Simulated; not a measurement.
**Single-point calculation, with input and output: LaNiBN**

The run: single-point calculation of LaNiBN (P4/nmm, 8 atoms in the cell). Method and program: DFT PBEsol, scalar-relativistic, plane waves, PAW, spin-polarised.

The structure derives from an entry of the Crystallography Open Database. Figures and captions count atoms from 1; the log counts them from 0 in places.

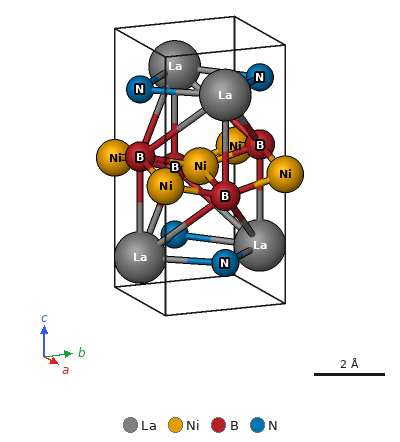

*The input geometry (ball-and-stick view of the cell of the calculation, seen slightly off an axis). An atom can appear more than once, as a periodic image.*

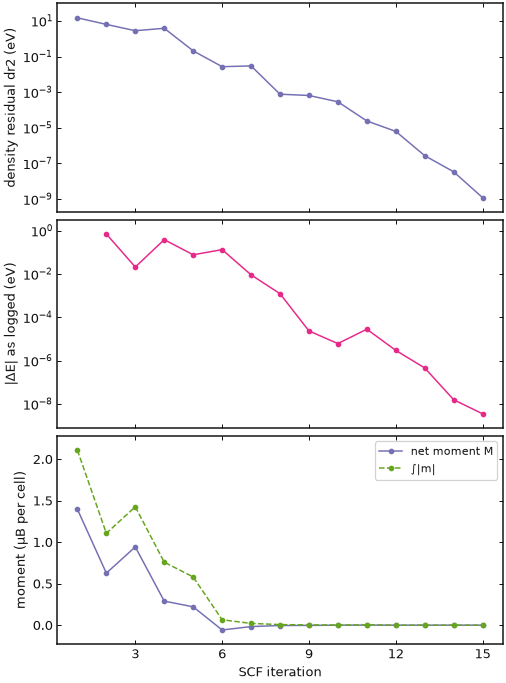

*Convergence of the self-consistent field: density residual dr2, size of the energy change and magnetic moment against the SCF iteration.*

The residual falls almost steadily, with no more than small rises. The net moment goes from 1.4 to 0.0 μB per cell, and ∫|m| falls to zero.

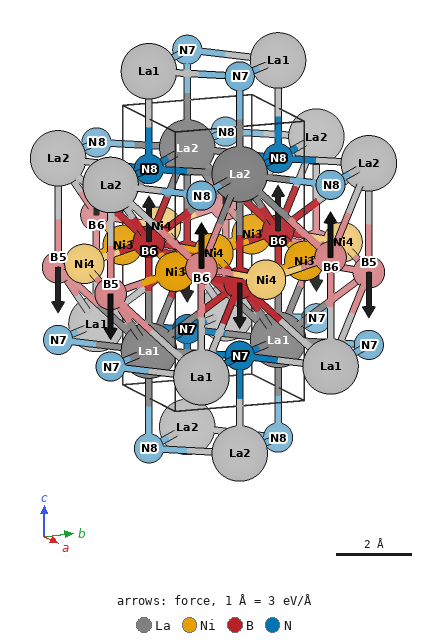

*Forces on the atoms as black arrows (ball-and-stick view of the cell of the calculation, seen slightly off an axis; neighbours outside the cell are drawn fainter; atoms are numbered from 1 in the order of the input); the smallest are left out.*

The largest act on B5, B6 (3.82 eV/Å). The geometry is not a stationary point of this energy.

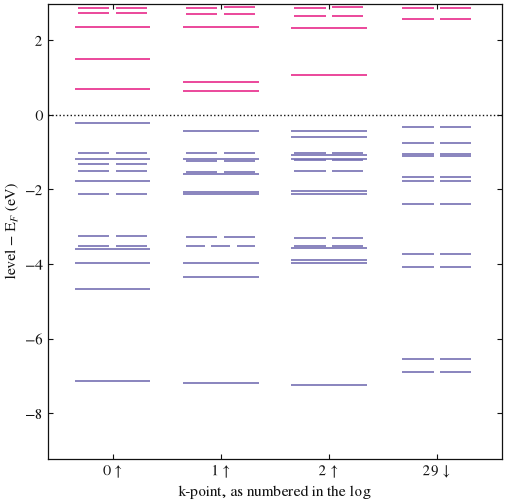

*Kohn–Sham levels near the Fermi level (dotted) at the few k-points that the log prints; levels within 0.02 eV of each other stand side by side.*

The system is metallic on the full mesh.

The input and output of the run follow.

Input:
```yaml
crystal:
  lattice:
    - [3.74239263, 0.0, 0.0]
    - [0.0, 3.74239263, 0.0]
    - [0.0, 0.0, 7.6653833]
  atoms:
    - { symbol: La, position: [0.5, 0.0, 0.17] }
    - { symbol: La, position: [0.0, 0.5, 0.83] }
    - { symbol: Ni, position: [0.0, 0.0, 0.5], spin: 2.0 }
    - { symbol: Ni, position: [0.5, 0.5, 0.5], spin: 2.0 }
    - { symbol: B, position: [0.0, 0.5, 0.44] }
    - { symbol: B, position: [0.5, 0.0, 0.56] }
    - { symbol: "N", position: [0.0, 0.5, 0.18] }
    - { symbol: "N", position: [0.5, 0.0, 0.82] }
basis:
  ecutwfc: 420
kpoints:
  mp_grid: { grid: [6, 6, 4] }
hamiltonian:
  xc: pbesol
scf:
  occupations: { method: gaussian, width: 0.1 }
  lower_state_search: "off"
output:
  forces: true
  stress: true
  eigenvalues: true
  populations: true
magnetization:
  spin_polarized: true
```

Command:
```bash
dft run input.yaml --threads 8 --pin off --max-ram 14336MiB --backend cpu --events-out ev --progress --plain --runs-dir out
```

Output:
```
La: projections on atomic orbitals take those of the free atom [Kr 4d10] 4f0 5s2 5p6 5d1 6s2, of charge +0.00 (hamiltonian.pseudopotentials.projection_atoms); the dataset's partial waves leave at most 1.9e-5 of an orbital's norm unspanned inside its sphere
Engine: dft, aarch64-unknown-linux-gnu
Pseudopotentials: kind: paw
Pseudopotential: La, paw, valence charge 11, recommended cutoff 420 eV (normal), La.paw
Pseudopotential: Ni, paw, valence charge 18, recommended cutoff 420 eV (normal), Ni.paw
Pseudopotential: B, paw, valence charge 3, recommended cutoff 420 eV (normal), B.paw
Pseudopotential: N, paw, valence charge 5, recommended cutoff 420 eV (normal), N.paw
Functional definition: PBEsol
  exchange = pbesol_x
  correlation = pbesol_c
Crystal: 8 atoms, lattice volume = 107.358 Å³
Basis set: ecut = 420 eV, 2073 PW (Γ), exchange–correlation on 54×54×108 points (8 copies of the dense FFT grid, shifted against one another)
Bands: 47, of which v1, the nominal top of the filled ones, is band 37 counted from 1 (36 counted from 0)
Symmetry: 16 space group operations
Space group: P4/nmm (ITA 129), of the structure as read, at distance tolerance 4.8e-5 Å
Magnetic group: BNS 129.411 (UNI 1071), of the structure as read, at distance tolerance 4.8e-5 Å
k-points: 30 of 144
Non-local potential: La, projectors of the file, l = 0: 3, l = 1: 2, l = 2: 2, l = 3: 3
Non-local potential: Ni, projectors of the file, l = 0: 3, l = 1: 2, l = 2: 3, l = 3: 1
Non-local potential: B, projectors of the file, l = 0: 2, l = 1: 2, l = 2: 1
Non-local potential: N, projectors of the file, l = 0: 2, l = 1: 2, l = 2: 1
PAW form: soft (Blöchl's): semilocal exchange-correlation on the pseudo side does not see the compensation charge
PAW frozen core: La, regenerated for the run's functional, and the local potential with it (the file was generated under x = pbe(κ = 0.804, μ = 0.2195149727645171), c = pbe(β = 0.06672455060314922))
PAW frozen core: Ni, regenerated for the run's functional, and the local potential with it (the file was generated under x = pbe(κ = 0.804, μ = 0.2195149727645171), c = pbe(β = 0.06672455060314922))
PAW frozen core: B, regenerated for the run's functional, and the local potential with it (the file was generated under x = pbe(κ = 0.804, μ = 0.2195149727645171), c = pbe(β = 0.06672455060314922))
PAW frozen core: N, regenerated for the run's functional, and the local potential with it (the file was generated under x = pbe(κ = 0.804, μ = 0.2195149727645171), c = pbe(β = 0.06672455060314922))
PAW one-centre angular grid: La, 590 points (default); XC on 64 Gauss nodes
PAW one-centre angular grid: Ni, 590 points (default); XC on 64 Gauss nodes
PAW one-centre angular grid: B, 110 points (default); XC on 64 Gauss nodes
PAW one-centre angular grid: N, 110 points (default); XC on 64 Gauss nodes
Initial density: superposition of atomic densities (chi_scale 0.1, normalization cell, long waves kept (reshape's long-wave potential 0.17 eV rms))
Starting moments: Σ|m| = 4 μB on 2 of 8 sites
Initial wavefunctions: pseudopotential atomic-orbital guess
Functional: x = pbesol(κ = 0.804, μ = 0.12345679012345678), c = pbesol(β = 0.046)
SCF iter   1: F=—  HF=-24999.735239 eV  |F-HF|=—  |Δ(HF+E_count)|=         —  Δρ=1.22e-1 (↑1.22e-1 ↓4.50e-2)  dr2=1.48e1  dr2_m=4.33e0  M=1.397 μB ∫|m|=2.109 μB  β_m=0.30  ethr=3.10e-3  ⟨swp⟩=5.7  Hψ=10442  notcnv=0
preconditioner: auto → Kerker (q_TF=auto, 2.564 Å⁻¹)  [metal: Δε(μ)=0.035 eV  Ē_g=8.616 eV  σ=0.100 eV  W_gap=0.19  n_scr=38 (ndim 8)  ℏωp=26.3 eV  f_vac=0.000  D(μ)=2.72/eV (n_scr^D=16)]
spin=Collinear: Kerker preconditioning applied to the charge; magnetization (m = ρ↑ − ρ↓) channel mixes plain (no charge-response kernel on spin).
SCF iter   2: F=—  HF=-24999.032976 eV  |F-HF|=—  |Δ(HF+E_count)|=   7.02e-1  Δρ=1.39e-1 (↑5.94e-2 ↓1.39e-1)  dr2=6.35e0  dr2_m=9.19e0  M=0.627 μB ∫|m|=1.107 μB  β_m=0.30  ethr=3.10e-3  ⟨swp⟩=4.4  Hψ=7319  notcnv=0  defer=252
Mixer restart at iter 2: flushing history
spin-set hold released at iteration 2 (the charge has settled, or the pull on large starting moments outlasts its swing): the magnetisation degrees of freedom join the quasi-Newton model from the next iteration; the mixer history was flushed
SCF iter   3: F=—  HF=-24999.053912 eV  |F-HF|=—  |Δ(HF+E_count)|=   2.09e-2  Δρ=8.09e-2 (↑8.09e-2 ↓3.98e-2)  dr2=2.80e0  dr2_m=3.26e0  M=0.943 μB ∫|m|=1.426 μB  β_m=0.38  ethr=3.10e-3  ⟨swp⟩=3.9  Hψ=5998  notcnv=0  defer=282
SCF iter   4: F=—  HF=-24999.439043 eV  |F-HF|=—  |Δ(HF+E_count)|=   3.85e-1  Δρ=9.22e-2 (↑2.91e-2 ↓9.22e-2)  dr2=3.84e0  dr2_m=3.47e0  M=0.290 μB ∫|m|=0.759 μB  β_m=0.28  ethr=3.10e-3  ⟨swp⟩=3.8  Hψ=4635  notcnv=0  defer=271
SCF iter   5: F=—  HF=-24999.362233 eV  |F-HF|=—  |Δ(HF+E_count)|=   7.68e-2  Δρ=3.81e-2 (↑3.07e-2 ↓3.81e-2)  dr2=2.08e-1  dr2_m=1.14e0  M=0.221 μB ∫|m|=0.581 μB  β_m=0.65  ethr=3.10e-3  ⟨swp⟩=2.8  Hψ=4516  notcnv=0  defer=268
SCF iter   6: F=—  HF=-24999.494841 eV  |F-HF|=—  |Δ(HF+E_count)|=   1.33e-1  Δρ=6.80e-3 (↑4.25e-3 ↓6.80e-3)  dr2=2.69e-2  dr2_m=2.33e-2  M=-0.058 μB ∫|m|=0.065 μB  β_m=0.63  ethr=2.81e-4  ⟨swp⟩=2.9  Hψ=4635  notcnv=0  defer=278
SCF iter   7: F=—  HF=-24999.503942 eV  |F-HF|=—  |Δ(HF+E_count)|=   9.10e-3  Δρ=3.78e-3 (↑2.78e-3 ↓3.78e-3)  dr2=2.97e-2  dr2_m=8.15e-4  M=-0.017 μB ∫|m|=0.021 μB  β_m=0.82  ethr=3.64e-5  ⟨swp⟩=2.2  Hψ=4334  notcnv=0  defer=260
SCF iter   8: F=—  HF=-24999.502715 eV  |F-HF|=—  |Δ(HF+E_count)|=   1.23e-3  Δρ=5.30e-4 (↑5.30e-4 ↓4.67e-4)  dr2=7.69e-4  dr2_m=3.33e-5  M=-0.004 μB ∫|m|=0.007 μB  β_m=0.80  ethr=3.64e-5  ⟨swp⟩=2.0  Hψ=3695  notcnv=0  defer=260
SCF iter   9: F=—  HF=-24999.502691 eV  |F-HF|=—  |Δ(HF+E_count)|=   2.34e-5  Δρ=5.42e-4 (↑5.42e-4 ↓3.07e-4)  dr2=6.51e-4  dr2_m=2.47e-5  M=-0.003 μB ∫|m|=0.003 μB  β_m=0.89  ethr=1.04e-6  ⟨swp⟩=2.0  Hψ=3823  notcnv=0  defer=260
SCF iter  10: F=—  HF=-24999.502685 eV  |F-HF|=—  |Δ(HF+E_count)|=   6.13e-6  Δρ=3.30e-4 (↑1.99e-4 ↓3.30e-4)  dr2=2.88e-4  dr2_m=4.70e-6  M=0.000 μB ∫|m|=0.002 μB  β_m=0.76  ethr=8.79e-7  ⟨swp⟩=1.0  Hψ=2558  notcnv=0  defer=260
SCF iter  11: F=—  HF=-24999.502657 eV  |F-HF|=—  |Δ(HF+E_count)|=   2.82e-5  Δρ=1.90e-4 (↑7.25e-5 ↓1.90e-4)  dr2=2.42e-5  dr2_m=1.62e-5  M=0.001 μB ∫|m|=0.003 μB  β_m=0.68  ethr=3.89e-7  ⟨swp⟩=1.5  Hψ=2757  notcnv=0  defer=260
SCF iter  12: F=—  HF=-24999.502660 eV  |F-HF|=—  |Δ(HF+E_count)|=   2.96e-6  Δρ=4.42e-5 (↑3.05e-5 ↓4.42e-5)  dr2=6.30e-6  dr2_m=1.18e-7  M=0.000 μB ∫|m|=0.000 μB  β_m=0.83  ethr=3.27e-8  ⟨swp⟩=2.0  Hψ=3268  notcnv=0  defer=260
SCF iter  13: F=—  HF=-24999.502660 eV  |F-HF|=—  |Δ(HF+E_count)|=   4.57e-7  Δρ=8.42e-6 (↑8.42e-6 ↓4.54e-6)  dr2=2.73e-7  dr2_m=5.16e-9  M=-0.000 μB ∫|m|=0.000 μB  β_m=0.91  ethr=8.51e-9  ⟨swp⟩=2.1  Hψ=3141  notcnv=0  defer=260
iter 14 met the thresholds in force, and the SCF goes on: an eigenvalue changes by 0.95 meV, over its tolerance of 0.50 meV (output.eigenvalues, Limitations)
SCF iter  14: F=-24999.502660 eV  HF=-24999.502660 eV  |F-HF|=3.49e-8  |Δ(HF+E_count)|=   1.56e-8  Δρ=3.16e-6 (↑2.89e-6 ↓3.16e-6)  dr2=3.40e-8  dr2_m=4.64e-11  M=-0.000 μB ∫|m|=0.000 μB  β_m=0.82  ethr=1.35e-10  ⟨swp⟩=14.2  Hψ=14803  notcnv=0
SCF iter  15: F=-24999.502660 eV  HF=-24999.502660 eV  |F-HF|=7.35e-10  |Δ(HF+E_count)|=   3.49e-9  Δρ=7.30e-7 (↑7.30e-7 ↓5.62e-7)  dr2=1.20e-9  dr2_m=5.21e-11  M=-0.000 μB ∫|m|=0.000 μB  ethr=4.60e-11  ⟨swp⟩=2.0  Hψ=8684  notcnv=0
WARN: the starting moments were not kept: the SCF closed with an absolute magnetisation of 8.1e-6 μB, where they sum to 4 μB in size (2 sites). That is at most 0.1 of that sum. Measured as dr2_m measures the in/out step, that magnetisation stands 8.1e-12 eV from none, at or under the dr2_threshold of 1.0e-7 eV: it is no larger than a step whose dr2_m would equal this threshold. The system may hold no moment; this SCF shows only that its start led to no more than that. To try another start: raise the starting moments (crystal.atoms[].spin, magnetization.per_species, magnetization.initial_magnetization, or on a non-collinear deck that types none of these the spinor_matrix: blocks that start its atoms; where the total moment is fixed, keep their sum and leave initial_magnetization as it is; typed ones take the place of any that the run laid by itself, positive ones on a crystal's lanthanoids without a Hubbard term where scf.initial_density.shell_occupations: [] is typed) or, if the notice of its spin-set hold's release reads "site moments contracting" or "site moments show no strong build", lengthen the hold (scf.mixing.spin_hold: { on: { confirm: 4 } }). Each may lead to a state that holds a moment. A second SCF, from the converged charge density, with the starting moments and any scf.initial_density.shell_occupations laid on it anew, would have followed, and was not run: the deck does not ask for one (magnetization.retry_lost_moments is false, the default). To let it run, set magnetization.retry_lost_moments: true and run the deck again, where that key's refused combinations let it; where memory then withholds it, that run's warning says so.
SCF 1 converged in 15 iterations: F = -24999.502660 eV  dr2 = 1.20e-9
  greatest PAW one-centre occupation: 1.001 electrons in one spin orbital (limit 2), on the Ni atom at site 3 (counted from 0), in its partial waves of l = 1
SCF converged after 15 iterations
an eigenvalue changed by more than its tolerance at an iteration that met the thresholds in force, so the SCF went on 1 time: the last check found none over its tolerance
Magnetization: -0.0000 μB (37.0000 up, 37.0000 down)
Absolute magnetization: 0.0000 μB (∫|ρ↑−ρ↓|, with the PAW one-centre terms)
Spin contamination: 0.0000 ħ² per cell (⟨S²⟩ above its minimum at these occupations)
Per-site moments (μB) at R_I (Å): [(1.3611112310409822e-7, 1.0920447364722263), (1.3611112277940783e-7, 1.0920447364722263), (3.6032323878784856e-7, 0.7948420973049289), (3.6032323854012785e-7, 0.7948420973049289), (-5.889068504221892e-7, 0.7948420973049289), (-5.889068503135451e-7, 0.794842097304929), (-7.942129895187455e-7, 0.822112358925), (-7.942129892675334e-7, 0.8221123589249995)]
Free energy (F): -24999.502660 eV
Harris-Foulkes:  -24999.502660 eV  (|F-HF|=7.35e-10)
Internal energy: -24999.494095 eV  (E = F + TS)
E sigma→0 (E₀):  -24999.498377 eV
Entropy (-TS):   -0.008564 eV (-1.071 meV/atom)
Fermi energy:    13.687595 eV
--- Per-component energies (eV) ---
  E_band       = -661.440547
  E_kinetic    = 1305.013658
  E_local      = -12600.407059  (includes V_loc(G=0)·N_el)
  E_nonlocal   = 1581.694927
  E_hartree    = 5507.748839
  E_xc         = -630.870206
  E_vxc        = -744.295621  (∫ρ·V_xc dr)
  E_paw        = -14241.783183  (= ΣΔE_a)
  E_vpaw       = -1218.949054  (= ΣTr[D̂ρ^β])
  E_aug_tail   = 0.001149  (compensation charges beyond the density's cutoff)
  E_ewald      = -5921.711437
  E_core_change = 0.819216  (= ΣΔE_core)
  E_smearing   = -0.008564  (= −TS)
  E_closure    = 0.000000  (closes the sum)
  Σ components = -24999.502660   (vs F -24999.502660, Δ=0.00e0)
--- Forces (eV/Å), atoms counted from 1 ---
  atom   1  La    -0.00000000     0.00000000     0.54454977
  atom   2  La     0.00000000     0.00000000    -0.54454977
  atom   3  Ni    -0.00000000     0.00000000    -0.00000000
  atom   4  Ni     0.00000000     0.00000000     0.00000000
  atom   5  B      0.00000000     0.00000000    -3.82458100
  atom   6  B     -0.00000000     0.00000000     3.82458100
  atom   7  N     -0.00000000     0.00000000     0.08770729
  atom   8  N      0.00000000     0.00000000    -0.08770729
  max |Σ_I F_I| component: 4.30e-16 eV/Å
--- Stress (GPa, compression-positive) ---
        3.199987       0.000000       0.000000
        0.000000       3.199987      -0.000000
        0.000000      -0.000000     -11.215791
  P = ⅓ Tr σ = -1.6053 GPa (-16.053 kbar)
--- Band table (eV; the first three rows and the last of 60) ---
  k-point 0 ↑: bands = ["-89.7081", "-89.6974", "-50.4802", "-50.4802", "-50.4204", "-50.4204", "-49.8993", "-49.8875", "-18.2770", "-18.1069", "-2.7330", "-2.0297", "-1.7934", "-1.7934", "-1.4768", "-1.4768", "0.3362", "0.7381", "3.7638", "6.5422", "9.0237", "9.7236", "10.1031", "10.1592", "10.1592", "10.4320", "10.4320", "11.5675", "11.5746", "11.8987", "12.1791", "12.1791", "12.3710", "12.3710", "12.4942", "12.6628", "12.6628", "13.4661", "14.3688", "15.1730", "16.0438", "16.4262", "16.4262", "16.5427", "16.5545", "16.7113", "16.8199"]
  k-point 1 ↑: bands = ["-89.7081", "-89.6974", "-50.4802", "-50.4802", "-50.4204", "-50.4204", "-49.8993", "-49.8875", "-18.2763", "-18.1077", "-2.6924", "-2.1081", "-1.7929", "-1.7929", "-1.4773", "-1.4773", "0.4453", "0.7500", "3.5691", "6.5043", "9.3462", "9.7236", "10.1636", "10.1690", "10.1690", "10.4087", "10.4087", "11.5746", "11.6098", "12.1065", "12.1641", "12.1641", "12.4441", "12.4441", "12.4942", "12.6526", "12.6526", "13.2528", "14.3124", "14.5763", "16.0277", "16.3823", "16.3823", "16.5516", "16.5649", "16.7083", "16.8560"]
  k-point 2 ↑: bands = ["-89.7081", "-89.6974", "-50.4802", "-50.4802", "-50.4204", "-50.4204", "-49.8993", "-49.8875", "-18.2755", "-18.1086", "-2.6402", "-2.1957", "-1.7925", "-1.7925", "-1.4778", "-1.4778", "0.5636", "0.7575", "3.3800", "6.4547", "9.7237", "9.8061", "10.1065", "10.1809", "10.1809", "10.3836", "10.3836", "11.5746", "11.6573", "12.1693", "12.1693", "12.4703", "12.4703", "12.4942", "12.6214", "12.6708", "12.6708", "13.0810", "13.2439", "14.7394", "16.0091", "16.3310", "16.3310", "16.5488", "16.5673", "16.7053", "16.8633"]
  k-point 29 ↓: bands = ["-89.7028", "-89.7028", "-50.4867", "-50.4867", "-50.4136", "-50.4136", "-49.8935", "-49.8935", "-18.0340", "-18.0340", "-2.6346", "-2.6346", "-2.1679", "-2.1679", "-2.1422", "-2.1422", "0.5743", "0.5743", "6.7925", "6.7925", "7.1415", "7.1415", "9.6017", "9.6017", "9.9548", "9.9548", "11.2825", "11.2825", "11.9096", "11.9096", "12.0139", "12.0139", "12.5928", "12.5928", "12.6233", "12.6233", "12.9197", "12.9197", "13.3653", "13.3653", "16.2459", "16.2459", "16.5557", "16.5557", "16.6529", "16.6529", "16.7170"]
--- Löwdin populations: 8 sites ---
  site symbol       q [e]    m [muB]
     0     La     10.4457     0.0000
     1     La     10.4457     0.0000
     2     Ni     17.3352     0.0000
     3     Ni     17.3352     0.0000
     4      B      3.5716    -0.0000
     5      B      3.5716    -0.0000
     6      N      5.5280    -0.0000
     7      N      5.5280    -0.0000
  spilling = 0.003230 (of n_electrons = 74.000000)
```

File populations.tsv:
```
# site	symbol	l	j	q_up	q_dn
# orbitals = lowdin
# n_electrons = 74.000000
# spilling = 0.003230
# projection_atom_La: [Kr 4d10] 4f0 5s2 5p6 5d1 6s2
0	La	0_5S	-	0.954258	0.954258
0	La	0_6S	-	0.194689	0.194689
0	La	1_5P	-	2.965525	2.965525
0	La	2_5D	-	0.978747	0.978747
0	La	3_4F	-	0.129650	0.129650
1	La	0_5S	-	0.954258	0.954258
1	La	0_6S	-	0.194689	0.194689
1	La	1_5P	-	2.965525	2.965525
1	La	2_5D	-	0.978747	0.978747
1	La	3_4F	-	0.129650	0.129650
2	Ni	0_3S	-	0.988965	0.988965
2	Ni	0_4S	-	0.251821	0.251821
2	Ni	1_3P	-	2.991799	2.991799
2	Ni	2_3D	-	4.434997	4.434996
3	Ni	0_3S	-	0.988965	0.988965
3	Ni	0_4S	-	0.251821	0.251821
3	Ni	1_3P	-	2.991799	2.991799
3	Ni	2_3D	-	4.434997	4.434996
4	B	0_2S	-	0.536463	0.536463
4	B	1_2P	-	1.249331	1.249332
5	B	0_2S	-	0.536463	0.536463
5	B	1_2P	-	1.249331	1.249332
6	N	0_2S	-	0.783982	0.783982
6	N	1_2P	-	1.980023	1.980023
7	N	0_2S	-	0.783982	0.783982
7	N	1_2P	-	1.980023	1.980023
```

Summary:

```json
{"quantity": "outcome", "value": "converged"}
{"quantity": "space group (tolerance 0.01 Å)", "value": "P4/nmm (129)"}
{"quantity": "electrons treated", "value": "74"}
{"quantity": "free energy", "value": "−24999.5027 eV"}
{"quantity": "Fermi energy", "value": "13.688 eV"}
{"quantity": "gap on the k-point mesh", "value": "none (metallic)"}
{"quantity": "net moment of the cell", "value": "0.00 μB"}
{"quantity": "integrated absolute moment", "value": "0.00 μB"}
{"quantity": "pressure", "value": "−1.61 GPa"}
{"quantity": "largest force (length of the vector)", "value": "3.825 eV/Å"}
{"quantity": "hardware", "value": "8 threads of Arm Neoverse V2, 24 GiB of memory available, shared host"}
{"quantity": "wall time", "value": "5 s (CPU time 36 s)"}
{"quantity": "peak memory", "value": "0.79 GiB"}
```

Remarks:

The electronic state found may not be the lowest one. Warnings of the run: some starting moments were not kept.
